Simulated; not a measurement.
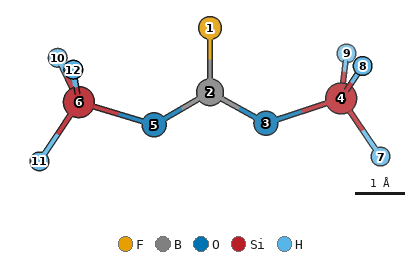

**Figure 1.** The structure as given in the input (ball-and-stick view, seen on its broad side; atoms are numbered from 1 in the order of the input). Bond lengths as drawn: B–F 1.34 Å, B–O 1.35 Å, H–Si 1.48 Å and O–Si 1.65 Å.

**Molecular dynamics of BSi$_{2}$H$_{6}$O$_{2}$F (part 1 of 3)**

The run: molecular dynamics of BSi$_{2}$H$_{6}$O$_{2}$F, SMILES FB(O[SiH3])O[SiH3]. Method and program: RKS PBE/6-31G*.

The geometry comes from this level: PBE0-D4/def2-TZVP. Figures and captions count atoms from 1; the log counts them from 0 in places.

The input
```yaml
crystal:
  periodic: [false, false, false]
  atoms:
    - {symbol: F, position_ang: [-0.642768, 0.310534, 1.191761]}
    - {symbol: B, position_ang: [-0.016326, 0.006013, 0.041866]}
    - {symbol: O, position_ang: [0.051597, -1.279966, -0.356349]}
    - {symbol: Si, position_ang: [-0.501820, -2.695843, 0.296919]}
    - {symbol: O, position_ang: [0.533839, 0.991421, -0.695161]}
    - {symbol: Si, position_ang: [0.628366, 2.631557, -0.498661]}
    - {symbol: H, position_ang: [-0.089955, -3.775799, -0.627559]}
    - {symbol: H, position_ang: [-1.980529, -2.659203, 0.413722]}
    - {symbol: H, position_ang: [0.101972, -2.910118, 1.635243]}
    - {symbol: H, position_ang: [1.353273, 2.953682, 0.755268]}
    - {symbol: H, position_ang: [1.372728, 3.153657, -1.666545]}
    - {symbol: H, position_ang: [-0.733476, 3.219064, -0.456305]}
basis:
  gaussian: {orbitals: "6-31G*"}
hamiltonian: {xc: {name: PBE}}
md: {timestep: 2 fs, n_steps: 50, ensemble: nvt_langevin, temperature: 700, initial_velocities: maxwell_boltzmann, friction: 0.01, seed: 624}
```

Command:
```bash
dft run in.yaml --threads 4 --pin off --events-out ev --progress --plain --max-ram 11315MiB
```

Log
```
Functional definition: PBE
  name "PBE"
  cite "Perdew, Burke & Ernzerhof, Phys. Rev. Lett. 77, 3865 (1996) doi:10.1103/PhysRevLett.77.3865"
  parent pbe
  parameter kappa = 0.804
  parameter beta = 0.06672455060314922
  exchange = pbe_x(kappa = kappa, mu = beta*pi^2/3)
  correlation = pbe_c(beta = beta)
1219 factors; their error is unknown
mean field evaluation 1: about -23319.6139 eV, gradient 7.2e1 eV
mean field evaluation 2: about -23286.6824 eV, gradient 1.5e2 eV
mean field evaluation 4: about -23328.2366 eV, gradient 1.2e1 eV
mean field evaluation 8: about -23328.3381 eV, gradient 1.3e-1 eV
mean field evaluation 16: about -23328.3382 eV, gradient 1.7e-5 eV
mean field -23328.33817363 eV, -857.3006153655 hartree, gradient 1.7e-5 eV, S^2 0.000000; 0 other end points of the search recorded, 0 dependent functions left out
the calculation of the forces begins
reference -23328.33822029 eV, -857.3006170801 hartree; 32, 32 occupied and 78, 78 virtual orbitals, 1219 factors
md step     0: t =     0.00 fs  T =   641.7 K  F+E_penalty+E_count = -23328.33817363 eV  E_kin = 0.995302 eV  (26 SCF iters)
these checks for a lower state are left out or cut short: starts, cluster_reference, orbital_swaps, neighbouring_geometries, increment
1219 factors; their error is unknown
mean field -23328.22608117 eV, -857.2964960435 hartree, gradient 9.0e-6 eV, S^2 0.000000; 0 other end points of the search recorded, 0 dependent functions left out
the calculation of the forces begins
reference -23328.22612806 eV, -857.2964977668 hartree; 32, 32 occupied and 78, 78 virtual orbitals, 1219 factors
md step     1: t =     2.00 fs  T =   631.2 K  F+E_penalty+E_count = -23328.22608117 eV  E_kin = 0.979051 eV  (28 SCF iters)
[... from here on the SCF iterations and repeated set-up lines of each step are left out, up to the last step ...]
md step     2: t =     4.00 fs  T =   476.4 K  F+E_penalty+E_count = -23328.02750163 eV  E_kin = 0.738997 eV  (28 SCF iters)
md step     3: t =     6.00 fs  T =   379.4 K  F+E_penalty+E_count = -23327.89667068 eV  E_kin = 0.588480 eV  (30 SCF iters)
md step     4: t =     8.00 fs  T =   353.0 K  F+E_penalty+E_count = -23327.80050250 eV  E_kin = 0.547545 eV  (29 SCF iters)
md step     5: t =    10.00 fs  T =   403.6 K  F+E_penalty+E_count = -23327.76197662 eV  E_kin = 0.625980 eV  (30 SCF iters)
md step     6: t =    12.00 fs  T =   338.4 K  F+E_penalty+E_count = -23327.75616620 eV  E_kin = 0.524846 eV  (28 SCF iters)
md step     7: t =    14.00 fs  T =   367.2 K  F+E_penalty+E_count = -23327.77931280 eV  E_kin = 0.569533 eV  (29 SCF iters)
md step     8: t =    16.00 fs  T =   385.8 K  F+E_penalty+E_count = -23327.79345081 eV  E_kin = 0.598491 eV  (30 SCF iters)
md step     9: t =    18.00 fs  T =   451.1 K  F+E_penalty+E_count = -23327.84304318 eV  E_kin = 0.699694 eV  (30 SCF iters)
md step    10: t =    20.00 fs  T =   433.2 K  F+E_penalty+E_count = -23327.90209159 eV  E_kin = 0.672009 eV  (30 SCF iters)
md step    11: t =    22.00 fs  T =   498.5 K  F+E_penalty+E_count = -23327.96178577 eV  E_kin = 0.773233 eV  (30 SCF iters)
md step    12: t =    24.00 fs  T =   546.2 K  F+E_penalty+E_count = -23328.01198463 eV  E_kin = 0.847162 eV  (30 SCF iters)
md step    13: t =    26.00 fs  T =   541.9 K  F+E_penalty+E_count = -23328.00228869 eV  E_kin = 0.840549 eV  (29 SCF iters)
md step    14: t =    28.00 fs  T =   549.7 K  F+E_penalty+E_count = -23327.95200907 eV  E_kin = 0.852726 eV  (30 SCF iters)
md step    15: t =    30.00 fs  T =   573.6 K  F+E_penalty+E_count = -23327.85886966 eV  E_kin = 0.889699 eV  (30 SCF iters)
md step    16: t =    32.00 fs  T =   466.6 K  F+E_penalty+E_count = -23327.73527431 eV  E_kin = 0.723724 eV  (30 SCF iters)
md step    17: t =    34.00 fs  T =   492.1 K  F+E_penalty+E_count = -23327.64847622 eV  E_kin = 0.763337 eV  (29 SCF iters)
md step    18: t =    36.00 fs  T =   430.8 K  F+E_penalty+E_count = -23327.50529984 eV  E_kin = 0.668276 eV  (30 SCF iters)
md step    19: t =    38.00 fs  T =   358.0 K  F+E_penalty+E_count = -23327.42887565 eV  E_kin = 0.555271 eV  (29 SCF iters)
md step    20: t =    40.00 fs  T =   421.6 K  F+E_penalty+E_count = -23327.56296046 eV  E_kin = 0.653951 eV  (30 SCF iters)
md step    21: t =    42.00 fs  T =   608.8 K  F+E_penalty+E_count = -23327.77632066 eV  E_kin = 0.944277 eV  (30 SCF iters)
md step    22: t =    44.00 fs  T =   627.5 K  F+E_penalty+E_count = -23327.85852749 eV  E_kin = 0.973312 eV  (29 SCF iters)
md step    23: t =    46.00 fs  T =   614.9 K  F+E_penalty+E_count = -23327.82187892 eV  E_kin = 0.953764 eV  (28 SCF iters)
md step    24: t =    48.00 fs  T =   638.6 K  F+E_penalty+E_count = -23327.87940038 eV  E_kin = 0.990573 eV  (29 SCF iters)
md step    25: t =    50.00 fs  T =   613.3 K  F+E_penalty+E_count = -23327.93561166 eV  E_kin = 0.951306 eV  (29 SCF iters)
md step    26: t =    52.00 fs  T =   549.7 K  F+E_penalty+E_count = -23327.85339426 eV  E_kin = 0.852612 eV  (29 SCF iters)
md step    27: t =    54.00 fs  T =   509.3 K  F+E_penalty+E_count = -23327.73586860 eV  E_kin = 0.790060 eV  (30 SCF iters)
md step    28: t =    56.00 fs  T =   456.3 K  F+E_penalty+E_count = -23327.64369884 eV  E_kin = 0.707757 eV  (30 SCF iters)
md step    29: t =    58.00 fs  T =   397.9 K  F+E_penalty+E_count = -23327.52577404 eV  E_kin = 0.617183 eV  (29 SCF iters)
md step    30: t =    60.00 fs  T =   325.0 K  F+E_penalty+E_count = -23327.37677011 eV  E_kin = 0.504143 eV  (30 SCF iters)
md step    31: t =    62.00 fs  T =   390.8 K  F+E_penalty+E_count = -23327.44125941 eV  E_kin = 0.606148 eV  (30 SCF iters)
md step    32: t =    64.00 fs  T =   489.7 K  F+E_penalty+E_count = -23327.70692957 eV  E_kin = 0.759581 eV  (30 SCF iters)
md step    33: t =    66.00 fs  T =   619.6 K  F+E_penalty+E_count = -23327.81124943 eV  E_kin = 0.961092 eV  (30 SCF iters)
md step    34: t =    68.00 fs  T =   552.1 K  F+E_penalty+E_count = -23327.78078440 eV  E_kin = 0.856377 eV  (30 SCF iters)
md step    35: t =    70.00 fs  T =   591.4 K  F+E_penalty+E_count = -23327.83796282 eV  E_kin = 0.917339 eV  (29 SCF iters)
md step    36: t =    72.00 fs  T =   606.2 K  F+E_penalty+E_count = -23327.94060560 eV  E_kin = 0.940285 eV  (28 SCF iters)
md step    37: t =    74.00 fs  T =   587.3 K  F+E_penalty+E_count = -23327.85975563 eV  E_kin = 0.910959 eV  (29 SCF iters)
md step    38: t =    76.00 fs  T =   484.0 K  F+E_penalty+E_count = -23327.62540432 eV  E_kin = 0.750811 eV  (28 SCF iters)
md step    39: t =    78.00 fs  T =   444.2 K  F+E_penalty+E_count = -23327.59405511 eV  E_kin = 0.689000 eV  (30 SCF iters)
md step    40: t =    80.00 fs  T =   475.2 K  F+E_penalty+E_count = -23327.60141772 eV  E_kin = 0.737148 eV  (30 SCF iters)
md step    41: t =    82.00 fs  T =   361.6 K  F+E_penalty+E_count = -23327.50431281 eV  E_kin = 0.560962 eV  (30 SCF iters)
md step    42: t =    84.00 fs  T =   391.6 K  F+E_penalty+E_count = -23327.48024268 eV  E_kin = 0.607488 eV  (29 SCF iters)
md step    43: t =    86.00 fs  T =   414.3 K  F+E_penalty+E_count = -23327.55934623 eV  E_kin = 0.642663 eV  (28 SCF iters)
md step    44: t =    88.00 fs  T =   572.4 K  F+E_penalty+E_count = -23327.78200463 eV  E_kin = 0.887908 eV  (28 SCF iters)
md step    45: t =    90.00 fs  T =   614.3 K  F+E_penalty+E_count = -23327.90213136 eV  E_kin = 0.952826 eV  (27 SCF iters)
md step    46: t =    92.00 fs  T =   577.3 K  F+E_penalty+E_count = -23327.88706374 eV  E_kin = 0.895437 eV  (29 SCF iters)
md step    47: t =    94.00 fs  T =   525.9 K  F+E_penalty+E_count = -23327.83483629 eV  E_kin = 0.815712 eV  (29 SCF iters)
md step    48: t =    96.00 fs  T =   486.9 K  F+E_penalty+E_count = -23327.77497247 eV  E_kin = 0.755300 eV  (29 SCF iters)
md step    49: t =    98.00 fs  T =   477.0 K  F+E_penalty+E_count = -23327.72932585 eV  E_kin = 0.739900 eV  (29 SCF iters)
these checks for a lower state are left out or cut short: starts, cluster_reference, orbital_swaps, neighbouring_geometries, increment
1219 factors; their error is unknown
mean field -23327.66602381 eV, -857.2759143150 hartree, gradient 2.2e-5 eV, S^2 0.000000; 0 other end points of the search recorded, 0 dependent functions left out
the calculation of the forces begins
reference -23327.66607099 eV, -857.2759160488 hartree; 32, 32 occupied and 78, 78 virtual orbitals, 1219 factors
1219 factors; their error is unknown
mean field evaluation 416: about -23327.7679 eV, gradient 6.6e-2 eV
mean field -23327.66602381 eV, -857.2759143150 hartree, gradient 2.2e-5 eV, S^2 0.000000; 1 other end points of the search recorded, 0 dependent functions left out
the calculation of the forces begins
reference -23327.66607099 eV, -857.2759160488 hartree; 32, 32 occupied and 78, 78 virtual orbitals, 1219 factors
md step    50: t =   100.00 fs  T =   379.6 K  F+E_penalty+E_count = -23327.66602381 eV  E_kin = 0.588844 eV  (28 SCF iters)
```

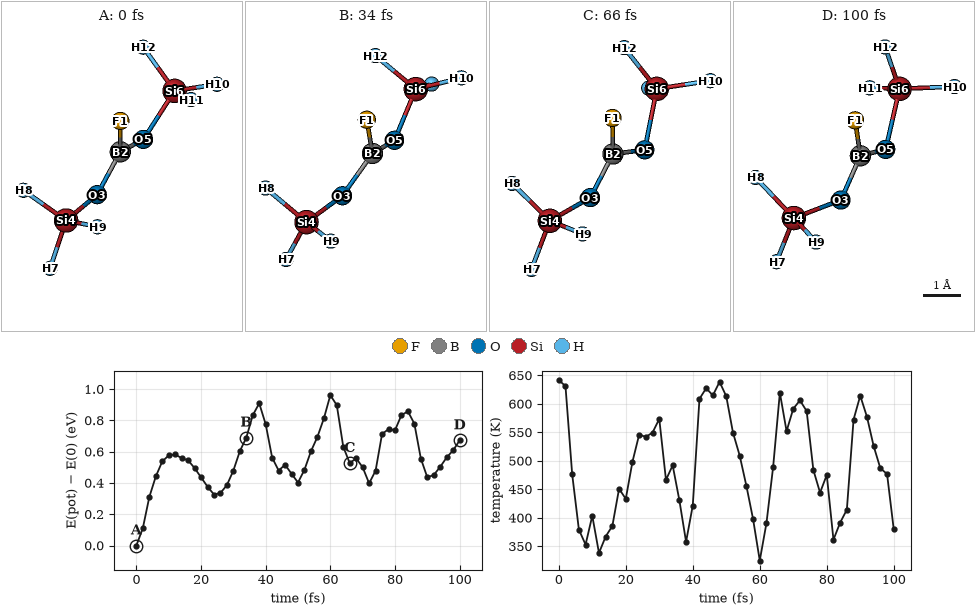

**Figure 2.** Frames of the molecular dynamics (ball-and-stick, seen at an oblique angle) above the curves, on which the letters mark them. The trajectory kept here has 51 frames over 100 fs. The temperature starts at 642 K, ranges from 325 to 642 K and averages 496 K over the second half. The potential energy ends 0.672 eV above its first value. After an unweighted best fit of the last frame on the first, the root-mean-square displacement is 0.58 Å, and H11 has moved furthest (1.00 Å).

```
Total energy: -23327.66607099 eV, -857.2759160488 hartree
Atom 0 at    -0.161593     0.335665     1.154330 Å, force     0.103032     0.193351    -0.768074 eV/Å
Atom 1 at     0.296907    -0.006922    -0.112849 Å, force    -0.654752    -1.782979     2.170818 eV/Å
Atom 2 at     0.258500    -1.329267    -0.434915 Å, force    -0.208089     0.229533    -0.187937 eV/Å
Atom 3 at    -0.730211    -2.595768     0.033920 Å, force    -0.031016    -0.127938    -1.428541 eV/Å
Atom 4 at     0.839493     0.856686    -0.943683 Å, force     0.276597     3.502766    -0.308487 eV/Å
Atom 5 at     0.559914     2.613410    -0.691235 Å, force     1.398637    -1.266722    -2.904595 eV/Å
Atom 6 at    -0.764038    -3.397441    -1.294796 Å, force    -0.539861     0.281255     0.756299 eV/Å
Atom 7 at    -2.120519    -2.117285     0.543678 Å, force     0.828886    -0.439783    -0.162195 eV/Å
Atom 8 at     0.127868    -3.435009     0.883766 Å, force    -0.160327    -0.306357     0.783710 eV/Å
Atom 9 at     1.932965     3.327653    -0.757357 Å, force    -0.732871    -0.487228     0.107630 eV/Å
Atom 10 at    -0.264612     2.909805    -1.951986 Å, force     0.423516     0.097776     0.477364 eV/Å
Atom 11 at    -0.210325     3.126100     0.387574 Å, force    -0.703750     0.106326     1.464009 eV/Å
Dipole moment:    -0.184980     0.208426     0.157218 e Å
```

Trajectory as extended XYZ (Å, eV, eV/Å), 38 of the 51 frames kept, from step=0 to step=50
```
12
Properties=species:S:1:pos:R:3:forces:R:3 step=0 time_fs=0.0 energy=-23328.33817 temperature=641.7
F    -0.6428    0.3105    1.1918   -0.3208   0.1561   0.5897
B    -0.0163    0.0060    0.0419   -0.1137   0.0547   0.2053
O     0.0516   -1.2800   -0.3563    0.4084   0.0194  -0.7016
Si   -0.5018   -2.6958    0.2969   -0.1776  -0.3046   0.2399
O     0.5338    0.9914   -0.6952    0.3241  -0.3765  -0.6427
Si    0.6284    2.6316   -0.4987   -0.0261   0.4051   0.1334
H    -0.0900   -3.7758   -0.6276    0.0591  -0.2251  -0.1467
H    -1.9805   -2.6592    0.4137   -0.2874  -0.0574   0.0360
H     0.1020   -2.9101    1.6352    0.0947  -0.1043   0.2596
H     1.3533    2.9537    0.7553    0.1441   0.1260   0.2248
H     1.3727    3.1537   -1.6665    0.1335   0.1322  -0.2009
H    -0.7335    3.2191   -0.4563   -0.2383   0.1744   0.0032
12
Properties=species:S:1:pos:R:3:forces:R:3 step=1 time_fs=2.0 energy=-23328.22608 temperature=631.2
F    -0.6343    0.3175    1.1952   -0.4684   0.3050   0.8098
B    -0.0170    0.0231    0.0501   -0.1061  -1.6161  -0.0172
O     0.0546   -1.2947   -0.3491    0.2888   1.1151  -0.6673
Si   -0.5077   -2.6969    0.2835   -0.2857  -0.1152   2.3704
O     0.5451    0.9609   -0.7069    0.5140   1.3869  -0.7142
Si    0.6186    2.6467   -0.4946    0.8377  -0.5259  -0.0019
H    -0.1664   -3.8021   -0.5573    0.4065  -0.9040  -0.9045
H    -1.9880   -2.7159    0.4963   -0.1260   0.1178  -0.0903
H     0.1424   -2.9019    1.6774   -0.3030   0.0007  -0.6777
H     1.4019    3.0103    0.7382   -0.1434  -0.0808  -0.0297
H     1.3738    3.1299   -1.6788    0.0414   0.1093  -0.1411
H    -0.7066    3.2618   -0.4674   -0.6560   0.2073   0.0638
12
Properties=species:S:1:pos:R:3:forces:R:3 step=3 time_fs=6.0 energy=-23327.89667 temperature=379.4
F    -0.6141    0.3412    1.2117   -0.4960   0.3587   0.7836
B    -0.0188    0.0371    0.0651    0.1262  -2.6711  -0.4293
O     0.0553   -1.3151   -0.3387    0.0500   2.1534  -0.6463
Si   -0.5224   -2.6977    0.2733   -0.5346  -1.9414   3.0141
O     0.5700    0.9129   -0.7362    0.3591   2.9668  -0.3593
Si    0.6047    2.6722   -0.4916    1.0886  -1.0629  -0.4437
H    -0.2722   -3.9353   -0.5232    0.2266   0.2517  -0.4079
H    -2.0066   -2.8095    0.6739    0.4226   0.4522  -0.4815
H     0.1813   -2.9037    1.6771   -0.3788   0.0300  -1.0233
H     1.4809    3.0879    0.6933   -0.5051  -0.3291  -0.2393
H     1.3607    3.1117   -1.7159   -0.1990   0.0246   0.1099
H    -0.7235    3.3533   -0.4665   -0.1595  -0.2327   0.1229
12
Properties=species:S:1:pos:R:3:forces:R:3 step=4 time_fs=8.0 energy=-23327.80050 temperature=353.0
F    -0.6038    0.3532    1.2217   -0.3564   0.2973   0.5049
B    -0.0157    0.0321    0.0687    0.2839  -2.1835  -0.5661
O     0.0525   -1.3171   -0.3313   -0.0619   2.0104  -0.6568
Si   -0.5305   -2.7006    0.2763   -0.3868  -2.7326   2.2965
O     0.5853    0.8983   -0.7535    0.0288   2.9843   0.1075
Si    0.5985    2.6817   -0.4916    0.8039  -1.2108  -0.8229
H    -0.3078   -4.0065   -0.5404    0.0850   1.0855   0.0455
H    -1.9884   -2.8279    0.7393    0.2689   0.5177  -0.5543
H     0.1883   -2.9071    1.6313   -0.1523  -0.0460  -0.6329
H     1.4973    3.1009    0.6555   -0.4181  -0.2904  -0.0103
H     1.3508    3.1106   -1.7296   -0.2916   0.0223   0.1750
H    -0.7461    3.3834   -0.4514    0.1965  -0.4543   0.1138
12
Properties=species:S:1:pos:R:3:forces:R:3 step=5 time_fs=10.0 energy=-23327.76198 temperature=403.6
F    -0.5919    0.3650    1.2307   -0.1819   0.1855   0.1949
B    -0.0074    0.0187    0.0724    0.4802  -1.1487  -0.7879
O     0.0497   -1.3152   -0.3249   -0.2290   1.3644  -0.6064
Si   -0.5403   -2.7096    0.2828   -0.1795  -2.5321   1.2997
O     0.6024    0.8909   -0.7723   -0.4057   2.6587   0.7488
Si    0.5928    2.6920   -0.4932    0.3919  -1.5467  -1.1151
H    -0.3389   -4.0336   -0.5506    0.0282   1.3188   0.1554
H    -1.9603   -2.8290    0.7877   -0.0962   0.5116  -0.4927
H     0.2007   -2.9144    1.5622    0.2415  -0.1878   0.1069
H     1.5047    3.1065    0.6148   -0.2171  -0.1725   0.3113
H     1.3246    3.1053   -1.7407   -0.2606   0.1092   0.0793
H    -0.7692    3.3943   -0.4338    0.4281  -0.5605   0.1058
```

Time and hardware: the run behind this (12 atoms in its input) took 77 s on 4 threads of Intel Xeon Platinum 8259CL. The host was shared, and the program was a development build.
